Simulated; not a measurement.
# Mo_i (8-fold void) in Na2MoO4 (Fd-3m), charge +4

How does the lattice of Na2MoO4 (Fd-3m) respond to Mo_i (8-fold void) at charge +4, and which states lie at the filling edge? The model is a cell of 56 host atoms with 1 Mo put in.

Program: an electronic-structure code. Level of theory: plane-wave PAW DFT, PBEsol; relaxation and single points of a defect supercell at fixed charge in a uniform background. Results are calculated unless marked as measured.

## (1) Starting point

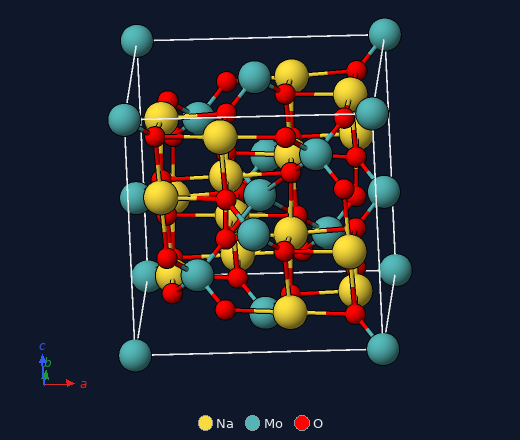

The starting structure, seen slightly off an axis (sodium yellow, molybdenum teal, oxygen red). Bonds to atoms that aren't drawn are left out. Some periodic images of atoms are drawn too.

The cell holds 57 atoms: 16 Na, 9 Mo and 32 O. Cell: a = 9.086 Å, b = 9.086 Å, c = 9.086 Å, α = 90.0°, β = 90.0°, γ = 90.0°. It derives from Na2MoO4 (space group Fd-3m). Nearest the centre at fractional (0.000, 1.000, 0.000): Mo57 at 0.00 Å, Na1 at 1.97 Å, Na15 at 1.97 Å, Na6 at 1.97 Å, Na12 at 1.97 Å, O46 at 2.16 Å, O41 at 2.16 Å, O55 at 2.16 Å. The cell carries charge +4.

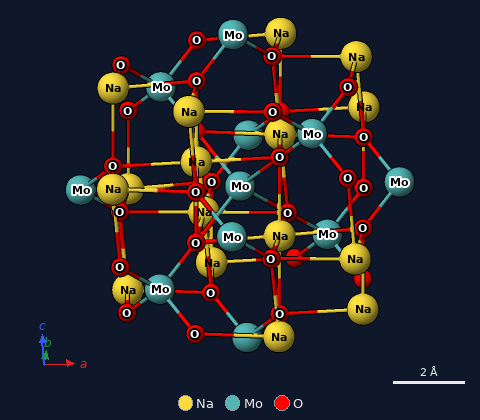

The atoms within 5 Å of the centre.

Screening for the image-charge correction: ε∞ = 2.94, ε0 = 6.43, from a response run on this crystal (DFPT, PBEsol) at that run's own cell.

The cell's shortest repeat is 9.1 Å.

## (2) Relaxing the atoms, PBEsol

Each atom starts 0.05 Å or so off its site in a random direction: a symmetric start keeps its symmetry, and would miss off-centre moves and Jahn–Teller distortions. Forces are taken at one point at (¼, ¼, ¼). The cell holds 4 electrons fewer than the neutral one, with a uniform background that keeps it neutral on the whole.

A first try with fixed occupations did not converge (100 cycles in all, 67 s). This run has a Fermi–Dirac width of 0.01 eV.

Contents of qp4.relax_smeared/input.yaml:

```yaml
crystal:
  lattice:
    - [9.08573038, 0.0, 0.0]
    - [0.0, 9.08573038, 0.0]
    - [0.0, 0.0, 9.08573038]
  atoms:
    - { symbol: Na, position: [0.125, 0.125, 0.125] }
    - { symbol: Na, position: [0.125, 0.625, 0.625] }
    - { symbol: Na, position: [0.625, 0.125, 0.625] }
    - { symbol: Na, position: [0.625, 0.625, 0.125] }
    - { symbol: Na, position: [0.125, 0.375, 0.375] }
    - { symbol: Na, position: [0.125, 0.875, 0.875] }
    - { symbol: Na, position: [0.625, 0.375, 0.875] }
    - { symbol: Na, position: [0.625, 0.875, 0.375] }
    - { symbol: Na, position: [0.375, 0.375, 0.125] }
    - { symbol: Na, position: [0.375, 0.875, 0.625] }
    - { symbol: Na, position: [0.875, 0.375, 0.625] }
    - { symbol: Na, position: [0.875, 0.875, 0.125] }
    - { symbol: Na, position: [0.375, 0.125, 0.375] }
    - { symbol: Na, position: [0.375, 0.625, 0.875] }
    - { symbol: Na, position: [0.875, 0.125, 0.875] }
    - { symbol: Na, position: [0.875, 0.625, 0.375] }
    - { symbol: Mo, position: [0.0, 0.0, 0.5] }
    - { symbol: Mo, position: [0.0, 0.5, 0.0] }
    - { symbol: Mo, position: [0.5, 0.0, 0.0] }
    - { symbol: Mo, position: [0.5, 0.5, 0.5] }
    - { symbol: Mo, position: [0.25, 0.25, 0.75] }
    - { symbol: Mo, position: [0.25, 0.75, 0.25] }
    - { symbol: Mo, position: [0.75, 0.25, 0.25] }
    - { symbol: Mo, position: [0.75, 0.75, 0.75] }
    - { symbol: O, position: [0.36275759, 0.36275759, 0.86275759] }
    - { symbol: O, position: [0.36275759, 0.86275759, 0.36275759] }
    - { symbol: O, position: [0.86275759, 0.36275759, 0.36275759] }
    - { symbol: O, position: [0.86275759, 0.86275759, 0.86275759] }
    - { symbol: O, position: [0.38724241, 0.11275759, 0.11275759] }
    - { symbol: O, position: [0.38724241, 0.61275759, 0.61275759] }
    - { symbol: O, position: [0.88724241, 0.11275759, 0.61275759] }
    - { symbol: O, position: [0.88724241, 0.61275759, 0.11275759] }
    - { symbol: O, position: [0.11275759, 0.11275759, 0.38724241] }
    - { symbol: O, position: [0.11275759, 0.61275759, 0.88724241] }
    - { symbol: O, position: [0.61275759, 0.11275759, 0.88724241] }
    - { symbol: O, position: [0.61275759, 0.61275759, 0.38724241] }
    - { symbol: O, position: [0.11275759, 0.38724241, 0.11275759] }
    - { symbol: O, position: [0.11275759, 0.88724241, 0.61275759] }
    - { symbol: O, position: [0.61275759, 0.38724241, 0.61275759] }
    - { symbol: O, position: [0.61275759, 0.88724241, 0.11275759] }
    - { symbol: O, position: [0.13724241, 0.13724241, 0.86275759] }
    - { symbol: O, position: [0.13724241, 0.63724241, 0.36275759] }
    - { symbol: O, position: [0.63724241, 0.13724241, 0.36275759] }
    - { symbol: O, position: [0.63724241, 0.63724241, 0.86275759] }
    - { symbol: O, position: [0.13724241, 0.36275759, 0.63724241] }
    - { symbol: O, position: [0.13724241, 0.86275759, 0.13724241] }
    - { symbol: O, position: [0.63724241, 0.36275759, 0.13724241] }
    - { symbol: O, position: [0.63724241, 0.86275759, 0.63724241] }
    - { symbol: O, position: [0.38724241, 0.38724241, 0.38724241] }
    - { symbol: O, position: [0.38724241, 0.88724241, 0.88724241] }
    - { symbol: O, position: [0.88724241, 0.38724241, 0.88724241] }
    - { symbol: O, position: [0.88724241, 0.88724241, 0.38724241] }
    - { symbol: O, position: [0.36275759, 0.13724241, 0.63724241] }
    - { symbol: O, position: [0.36275759, 0.63724241, 0.13724241] }
    - { symbol: O, position: [0.86275759, 0.13724241, 0.13724241] }
    - { symbol: O, position: [0.86275759, 0.63724241, 0.63724241] }
  supercell: [1, 1, 1]
  defects: [{ interstitial: { symbol: Mo, position: [0.0, 1.0, 0.0] } }]
total_charge: 4
basis:
  ecutwfc: 420
  xc_grid: 2
hamiltonian:
  xc: pbesol
kpoints:
  mp_grid: { grid: [1, 1, 1], shift: [0.25, 0.25, 0.25] }
scf:
  occupations: { method: fermi_dirac, width: 0.01 }
  max_iter: 100
output:
  forces: true
  charged_corrections: { epsilon: 2.94, static_epsilon: 6.43 }
relax:
  f_tol: 0.02
  max_steps: 80
  random_displacement: { amplitude: 0.05, seed: 2123 }
checkpoint:
  write: "../qp4.relax_smeared.run"
  compress: false
  write_wavefunctions: true
  write_every: 100000
```

Launch:

```sh
$ dft run input.yaml --threads 4 --pin off --max-ram 7536MiB --backend cpu --events-out ev --progress --plain --runs-dir out
```

Numbers of over 12 decimals in the logs are rounded to 6 here.

The log of the run:

```text
[... repeated set-up lines and file paths are left out, and long positions are rounded to six places ...]
Engine: dft, aarch64-unknown-linux-gnu
Pseudopotentials: kind: paw
Pseudopotential: Na, paw, valence charge 9, recommended cutoff 420 eV (normal), Na.paw
Pseudopotential: Mo, paw, valence charge 14, recommended cutoff 420 eV (normal), Mo.paw
Pseudopotential: O, paw, valence charge 6, recommended cutoff 420 eV (normal), O.paw
Functional definition: PBEsol
  exchange = pbesol_x
  correlation = pbesol_c
Crystal: 57 atoms, lattice volume = 750.032 Å³
Basis set: ecut = 420 eV, 14771 PW (Γ), exchange–correlation on 128×128×128 points (8 copies of the dense FFT grid, shifted against one another)
Bands: 286, of which v1, the nominal top of the filled ones, is band 229 counted from 1 (228 counted from 0)
Symmetry: 1 space group operations
k-points: 1
Non-local potential: Na, projectors of the file, l = 0: 3, l = 1: 2, l = 2: 1
Non-local potential: Mo, projectors of the file, l = 0: 3, l = 1: 2, l = 2: 2, l = 3: 1
Non-local potential: O, projectors of the file, l = 0: 2, l = 1: 2, l = 2: 1
PAW form: soft (Blöchl's): semilocal exchange-correlation on the pseudo side does not see the compensation charge
PAW frozen core: Na, regenerated for the run's functional, and the local potential with it (the file was generated under x = pbe(κ = 0.804, μ = 0.219515), c = pbe(β = 0.066725))
PAW frozen core: Mo, regenerated for the run's functional, and the local potential with it (the file was generated under x = pbe(κ = 0.804, μ = 0.219515), c = pbe(β = 0.066725))
PAW frozen core: O, regenerated for the run's functional, and the local potential with it (the file was generated under x = pbe(κ = 0.804, μ = 0.219515), c = pbe(β = 0.066725))
PAW one-centre angular grid: Na, 110 points (default); XC on 64 Gauss nodes
PAW one-centre angular grid: Mo, 590 points (default); XC on 64 Gauss nodes
PAW one-centre angular grid: O, 110 points (default); XC on 64 Gauss nodes
Initial density: superposition of atomic densities (neutral atoms scaled as one to the charged cell's electrons: chi_scale 0, normalization atom), corrected by the library's trained network
Initial wavefunctions: pseudopotential atomic-orbital guess
Functional: x = pbesol(κ = 0.804, μ = 0.123457), c = pbesol(β = 0.046)
SCF iter   1: F=—  HF=-85684.157977 eV  |F-HF|=—  |Δ(HF+E_count)|=         —  Δρ=2.69e-2  dr2=1.06e1  ethr=1.77e-3  ⟨swp⟩=6.0  Hψ=997  notcnv=0  defer=36
preconditioner: auto → LDOS  [insulator: Δε(μ)=0.043 eV  Ē_g=15.518 eV  σ=0.010 eV  W_gap=0.79  n_scr=202 (ndim 8)  ℏωp=25.5 eV  f_vac=0.047  D(μ)=38.04/eV (n_scr^D=364)  ε∞_Penn≈3.7  β→1.0]
SCF iter   2: F=—  HF=-85686.015141 eV  |F-HF|=—  |Δ(HF+E_count)|=    1.86e0  Δρ=4.69e-2  dr2=2.23e1  ethr=1.77e-3  ⟨swp⟩=3.0  Hψ=574  notcnv=0  defer=47
SCF iter   3: F=—  HF=-85683.376519 eV  |F-HF|=—  |Δ(HF+E_count)|=    2.64e0  Δρ=3.66e-2  dr2=2.09e1  ethr=1.77e-3  ⟨swp⟩=2.0  Hψ=541  notcnv=0  defer=47
SCF iter   4: F=—  HF=-85682.336777 eV  |F-HF|=—  |Δ(HF+E_count)|=    1.04e0  Δρ=2.06e-2  dr2=3.81e0  ethr=1.77e-3  ⟨swp⟩=2.0  Hψ=326  notcnv=0  defer=47
SCF iter   5: F=—  HF=-85682.071797 eV  |F-HF|=—  |Δ(HF+E_count)|=   2.65e-1  Δρ=1.42e-2  dr2=1.65e0  ethr=8.33e-4  ⟨swp⟩=2.0  Hψ=332  notcnv=0  defer=47
SCF iter   6: F=—  HF=-85682.008730 eV  |F-HF|=—  |Δ(HF+E_count)|=   6.31e-2  Δρ=2.55e-2  dr2=8.88e0  ethr=3.60e-4  ⟨swp⟩=2.0  Hψ=242  notcnv=0  defer=47  recentre
SCF iter   7: F=—  HF=-85681.972095 eV  |F-HF|=—  |Δ(HF+E_count)|=   3.66e-2  Δρ=1.12e-2  dr2=1.45e0  ethr=3.60e-4  ⟨swp⟩=2.0  Hψ=253  notcnv=0  defer=47
SCF iter   8: F=—  HF=-85681.937731 eV  |F-HF|=—  |Δ(HF+E_count)|=   3.44e-2  Δρ=1.52e-2  dr2=3.58e0  ethr=3.16e-4  ⟨swp⟩=1.0  Hψ=329  notcnv=0  defer=47  recentre
SCF iter   9: F=—  HF=-85681.939182 eV  |F-HF|=—  |Δ(HF+E_count)|=   1.45e-3  Δρ=8.27e-3  dr2=1.13e0  ethr=3.16e-4  ⟨swp⟩=2.0  Hψ=242  notcnv=0  defer=47
SCF iter  10: F=—  HF=-85681.897808 eV  |F-HF|=—  |Δ(HF+E_count)|=   4.14e-2  Δρ=5.05e-3  dr2=1.98e-1  ethr=2.46e-4  ⟨swp⟩=1.0  Hψ=239  notcnv=0  defer=47
SCF iter  11: F=—  HF=-85681.889854 eV  |F-HF|=—  |Δ(HF+E_count)|=   7.95e-3  Δρ=5.57e-3  dr2=4.56e-1  ethr=4.32e-5  ⟨swp⟩=2.0  Hψ=242  notcnv=0  defer=47  recentre
SCF iter  12: F=—  HF=-85681.896546 eV  |F-HF|=—  |Δ(HF+E_count)|=   6.69e-3  Δρ=5.01e-3  dr2=3.70e-1  ethr=4.32e-5  ⟨swp⟩=1.0  Hψ=329  notcnv=0  defer=47
SCF iter  13: F=—  HF=-85681.883664 eV  |F-HF|=—  |Δ(HF+E_count)|=   1.29e-2  Δρ=2.40e-3  dr2=7.25e-2  ethr=4.32e-5  ⟨swp⟩=1.0  Hψ=239  notcnv=0  defer=47
SCF iter  14: F=—  HF=-85681.884640 eV  |F-HF|=—  |Δ(HF+E_count)|=   9.76e-4  Δρ=4.24e-3  dr2=3.11e-1  ethr=1.58e-5  ⟨swp⟩=2.0  Hψ=250  notcnv=0  defer=47  recentre
SCF iter  15: F=—  HF=-85681.881680 eV  |F-HF|=—  |Δ(HF+E_count)|=   2.96e-3  Δρ=1.08e-3  dr2=1.42e-2  ethr=1.58e-5  ⟨swp⟩=2.0  Hψ=240  notcnv=0  defer=47
SCF iter  16: F=—  HF=-85681.881268 eV  |F-HF|=—  |Δ(HF+E_count)|=   4.12e-4  Δρ=4.49e-4  dr2=2.18e-3  ethr=3.11e-6  ⟨swp⟩=1.0  Hψ=239  notcnv=0  defer=47
SCF iter  17: F=—  HF=-85681.888726 eV  |F-HF|=—  |Δ(HF+E_count)|=   7.46e-3  Δρ=6.80e-4  dr2=7.94e-3  ethr=4.75e-7  ⟨swp⟩=2.0  Hψ=278  notcnv=0  defer=47
SCF iter  18: F=—  HF=-85681.888655 eV  |F-HF|=—  |Δ(HF+E_count)|=   7.16e-5  Δρ=2.92e-4  dr2=5.47e-4  ethr=4.75e-7  ⟨swp⟩=1.0  Hψ=239  notcnv=0  defer=47
SCF iter  19: F=—  HF=-85681.888636 eV  |F-HF|=—  |Δ(HF+E_count)|=   1.87e-5  Δρ=1.77e-4  dr2=1.48e-4  ethr=1.20e-7  ⟨swp⟩=1.0  Hψ=239  notcnv=0  defer=47
SCF iter  20: F=—  HF=-85681.888632 eV  |F-HF|=—  |Δ(HF+E_count)|=   3.99e-6  Δρ=8.35e-5  dr2=9.16e-5  ethr=3.22e-8  ⟨swp⟩=1.0  Hψ=239  notcnv=0  defer=47
SCF iter  21: F=—  HF=-85681.888634 eV  |F-HF|=—  |Δ(HF+E_count)|=   2.19e-6  Δρ=8.39e-5  dr2=4.86e-5  ethr=2.00e-8  ⟨swp⟩=1.0  Hψ=239  notcnv=0  defer=47
SCF iter  22: F=—  HF=-85681.888634 eV  |F-HF|=—  |Δ(HF+E_count)|=   1.87e-7  Δρ=3.53e-5  dr2=1.03e-5  ethr=1.06e-8  ⟨swp⟩=1.0  Hψ=239  notcnv=0  defer=47
SCF iter  23: F=-85681.888631 eV  HF=-85681.888635 eV  |F-HF|=4.59e-6  |Δ(HF+E_count)|=   9.07e-7  Δρ=2.22e-5  dr2=6.16e-6  ethr=2.18e-9  ⟨swp⟩=3.0  Hψ=722  notcnv=0
SCF 1 converged in 23 iterations: F = -85681.888631 eV  dr2 = 6.16e-6
  greatest PAW one-centre occupation: 1.007 electrons in one spin orbital (limit 2), on the Na atom at site 0 (counted from 0), in its partial waves of l = 1
relax step   1: F+E_penalty+E_count = -85681.88863077 eV  Δ(F+E_penalty+E_count) = +0.000e0 eV  max|allowed force component| = 5.958e0 eV/Å  Δτ_max = 0.0000 Å  (23 SCF iters, dr2 threshold 1.00e-5 eV, accepted)
[... the SCF cycles and remarks between the steps are left out from here to the last step ...]
relax step   2: F+E_penalty+E_count = -85689.35321302 eV  Δ(F+E_penalty+E_count) = -7.465e0 eV  max|allowed force component| = 3.027e0 eV/Å  Δτ_max = 0.1949 Å  (13 SCF iters, dr2 threshold 1.00e-4 eV, accepted)
relax step   3: F+E_penalty+E_count = -85693.63899756 eV  Δ(F+E_penalty+E_count) = -4.286e0 eV  max|allowed force component| = 1.424e0 eV/Å  Δτ_max = 0.1949 Å  (24 SCF iters, dr2 threshold 1.00e-4 eV, accepted)
relax step   4: F+E_penalty+E_count = -85694.88209063 eV  Δ(F+E_penalty+E_count) = -1.243e0 eV  max|allowed force component| = 4.346e-1 eV/Å  Δτ_max = 0.2000 Å  (20 SCF iters, dr2 threshold 1.00e-4 eV, accepted)
relax step   5: F+E_penalty+E_count = -85695.00826418 eV  Δ(F+E_penalty+E_count) = -1.262e-1 eV  max|allowed force component| = 4.493e-1 eV/Å  Δτ_max = 0.2000 Å  (28 SCF iters, dr2 threshold 1.76e-5 eV, accepted)
relax step   6: F+E_penalty+E_count = -85694.91107363 eV  Δ(F+E_penalty+E_count) = +9.719e-2 eV  max|allowed force component| = 6.379e-1 eV/Å  Δτ_max = 0.1734 Å  (35 SCF iters, dr2 threshold 1.88e-5 eV, rejected (line search))
relax step   7: F+E_penalty+E_count = -85695.08920124 eV  Δ(F+E_penalty+E_count) = -8.094e-2 eV  max|allowed force component| = 8.170e-2 eV/Å  Δτ_max = 0.0867 Å  (43 SCF iters, accepted)
relax step   8: F+E_penalty+E_count = -85695.09522463 eV  Δ(F+E_penalty+E_count) = -6.023e-3 eV  max|allowed force component| = 1.664e-2 eV/Å  Δτ_max = 0.0410 Å  (39 SCF iters, dr2 threshold 4.17e-7 eV, accepted)
iter 1 solved again at ethr=1.65e-10 eV; its pass at ethr=3.10e-3 eV (dr2=7.56e-7 eV) is discarded
SCF iter   1: F=—  HF=-85695.097203 eV  |F-HF|=—  |Δ(HF+E_count)|=         —  Δρ=1.37e-5  dr2=7.65e-7  ethr=1.65e-10  ⟨swp⟩=2.0  Hψ=953  notcnv=0  defer=50
SCF iter   2: F=—  HF=-85695.095224 eV  |F-HF|=—  |Δ(HF+E_count)|=   1.98e-3  Δρ=1.93e-5  dr2=1.86e-6  ethr=1.65e-10  ⟨swp⟩=3.0  Hψ=621  notcnv=0  defer=50
SCF iter   3: F=—  HF=-85695.095225 eV  |F-HF|=—  |Δ(HF+E_count)|=   1.03e-6  Δρ=6.58e-5  dr2=1.50e-5  ethr=1.65e-10  ⟨swp⟩=2.0  Hψ=462  notcnv=0  defer=50  recentre
SCF iter   4: F=—  HF=-85695.095225 eV  |F-HF|=—  |Δ(HF+E_count)|=   4.81e-7  Δρ=1.46e-5  dr2=9.55e-7  ethr=1.65e-10  ⟨swp⟩=2.0  Hψ=462  notcnv=0  defer=50
SCF iter   5: F=—  HF=-85695.095225 eV  |F-HF|=—  |Δ(HF+E_count)|=   1.40e-7  Δρ=6.83e-6  dr2=4.10e-7  ethr=1.65e-10  ⟨swp⟩=1.0  Hψ=236  notcnv=0  defer=50
SCF iter   6: F=—  HF=-85695.095225 eV  |F-HF|=—  |Δ(HF+E_count)|=   1.69e-7  Δρ=5.36e-6  dr2=3.51e-7  ethr=8.94e-11  ⟨swp⟩=2.0  Hψ=311  notcnv=0  defer=50
SCF iter   7: F=—  HF=-85695.095225 eV  |F-HF|=—  |Δ(HF+E_count)|=   1.30e-7  Δρ=1.50e-5  dr2=9.72e-7  ethr=7.66e-11  ⟨swp⟩=2.0  Hψ=328  notcnv=0  defer=50  recentre
SCF iter   8: F=—  HF=-85695.095225 eV  |F-HF|=—  |Δ(HF+E_count)|=   2.04e-7  Δρ=1.13e-5  dr2=5.85e-7  ethr=7.66e-11  ⟨swp⟩=2.0  Hψ=238  notcnv=0  defer=50
SCF iter   9: F=—  HF=-85695.095224 eV  |F-HF|=—  |Δ(HF+E_count)|=   3.77e-7  Δρ=9.70e-6  dr2=3.53e-7  ethr=7.66e-11  ⟨swp⟩=2.0  Hψ=237  notcnv=0  defer=50
SCF iter  10: F=—  HF=-85695.095225 eV  |F-HF|=—  |Δ(HF+E_count)|=   6.58e-7  Δρ=3.22e-6  dr2=1.24e-7  ethr=7.66e-11  ⟨swp⟩=2.0  Hψ=447  notcnv=0  defer=50
SCF iter  11: F=-85695.095225 eV  HF=-85695.095225 eV  |F-HF|=4.55e-8  |Δ(HF+E_count)|=   1.58e-8  Δρ=3.04e-6  dr2=7.67e-8  ethr=2.18e-11  ⟨swp⟩=2.0  Hψ=717  notcnv=0
SCF 9 converged in 11 iterations: F = -85695.095225 eV  dr2 = 7.67e-8
relax step   9: F+E_penalty+E_count = -85695.09522487 eV  Δ(F+E_penalty+E_count) = -2.437e-7 eV  max|allowed force component| = 1.660e-2 eV/Å  Δτ_max = 0.0000 Å  (11 SCF iters, accepted)
NSCF: frozen V_eff on 1 k-points
the band table was solved once a step of the walk had ended and its energy, with any forces and stress, was formed, with the checks that follow a solve (1034 applications of the Hamiltonian). They found nothing against the state; [...]
SCF converged after 11 iterations
Free energy (F): -85695.095225 eV
Harris-Foulkes:  -85695.095225 eV  (|F-HF|=4.55e-8)
Internal energy: -85695.067499 eV  (E = F + TS)
E sigma→0 (E₀):  -85695.081362 eV
Entropy (-TS):   -0.027726 eV (-0.486 meV/atom)
Fermi energy:    7.199495 eV
--- Per-component energies (eV) ---
  E_band       = -5643.694427
  E_kinetic    = 11418.832727
  E_local      = -42818.274013  (includes V_loc(G=0)·N_el)
  E_nonlocal   = 4681.155277
  E_hartree    = 14950.950158
  E_xc         = -4539.195698
  E_vxc        = -5777.179323  (∫ρ·V_xc dr)
  E_paw        = -37206.991971  (= ΣΔE_a)
  E_vpaw       = -3050.207974  (= ΣTr[D̂ρ^β])
  E_aug_tail   = 0.078741  (compensation charges beyond the density's cutoff)
  E_ewald      = -32185.510729
  E_core_change = 3.888007  (= ΣΔE_core)
  E_smearing   = -0.027726  (= −TS)
  E_closure    = -0.000000  (closes the sum)
  E_deformation_potential = 58.258277  (in the stress; not in F)
  Σ components = -85695.095225   (vs F -85695.095225, Δ=0.00e0)
--- Forces (eV/Å), atoms counted from 1 ---
  atom   1  Na    -0.00125089    -0.00129960    -0.00695492
  atom   2  Na    -0.00169307    -0.00006879     0.00053278
  [... 3 atoms left out ...]
  atom   6  Na    -0.00028591     0.00658267     0.00156726
  [... 5 atoms left out ...]
  atom  12  Na    -0.00589784    -0.00562703     0.00603875
  [... 2 atoms left out ...]
  atom  15  Na     0.00808367    -0.00326466     0.00398629
  [... 12 atoms left out ...]
  atom  28  O     -0.00160893     0.00135742     0.00668063
  [... 8 atoms left out ...]
  atom  37  O      0.00336339     0.00131325    -0.00147403
  [... 3 atoms left out ...]
  atom  41  O     -0.00019159     0.00001179     0.00267561
  [... 4 atoms left out ...]
  atom  46  O      0.00048663    -0.00465839     0.00546540
  [... 8 atoms left out ...]
  atom  55  O     -0.00332896    -0.00106261     0.00395808
  [... 1 atom left out ...]
  atom  57  Mo    -0.00239108     0.00264116    -0.01659788
  max |Σ_I F_I| component: 1.28e-4 eV/Å
--- Charged-cell corrections in eV (Makov–Payne, q = +4.000 e, ε = 6.430) ---
  F (periodic)     = -85695.095225  (uncorrected; the corrections below are reported, never added to it)
  E_corr1          = +5.594688  (monopole, q²α_M/2εL)
  F Makov-Payne    = -85689.500537  (F + E_corr1; no measured alignment; for a localised charge, not one spread in a band: unchecked)
  no potential alignment in this run, which stands beside a crystal: run the host's input off dft write-host-input, and read the two finished runs by dft place-levels (neither reads a slab, a wire or a sheet, whose cell leaves a vacuum)
--- Band table (eV) ---
  k-point 0: bands = ["-55.8714", "-55.8699", "-55.8643", "-55.8636", [... 278 left out ...] "14.0192", "14.0235", "14.5064", "14.6659"]
--- Relaxed structure (9 steps of the walk, 8 accepted, 0 SCFs on fresh bases) ---
  F+E_penalty+E_count = -85695.09522487 eV   max|allowed force component| = 1.660e-2 eV/Å
  atoms:
    - { symbol: Na, position: [0.165905, 0.166985, 0.172684] }
    - { symbol: Na, position: [0.129598, 0.617845, 0.617112] }
    [... 3 atoms left out ...]
    - { symbol: Na, position: [0.166720, 0.827603, 0.833380] }
    [... 5 atoms left out ...]
    - { symbol: Na, position: [0.832118, 0.833358, 0.168133] }
    [... 2 atoms left out ...]
    - { symbol: Na, position: [0.826851, 0.167735, 0.833708] }
    [... 12 atoms left out ...]
    - { symbol: O, position: [0.881577, 0.882218, 0.882226] }
    [... 8 atoms left out ...]
    - { symbol: O, position: [0.112550, 0.389555, 0.115577] }
    [... 3 atoms left out ...]
    - { symbol: O, position: [0.118781, 0.119634, 0.880731] }
    [... 4 atoms left out ...]
    - { symbol: O, position: [0.117108, 0.882507, 0.117913] }
    [... 8 atoms left out ...]
    - { symbol: O, position: [0.881858, 0.117805, 0.117759] }
    [... 1 atom left out ...]
    - { symbol: Mo, position: [0.000974, 0.001498, -0.001879] }
```

Wall time 4 min (4 threads of Arm Neoverse V1, shared host); peak memory 1.5 GiB; 15 min of CPU time.

(Part 1 of 2 ends here.)

[Logs are printed without paths, hosts, clocks, repeated set-up lines and the standing remarks that a program may print on its own settings, such as how far it seeks lower states.]

[Hosts, paths, dates, database ids (printed as entryN), source tags and the programs' standing remarks are cut or masked in the printed files.]

[A defect's name tells the site on which it was built; relaxed atoms can leave that site.]

[For some hosts the program warned that the k-mesh of the response run may be too coarse for force constants and the static dielectric constant; such warnings are not shown here.]
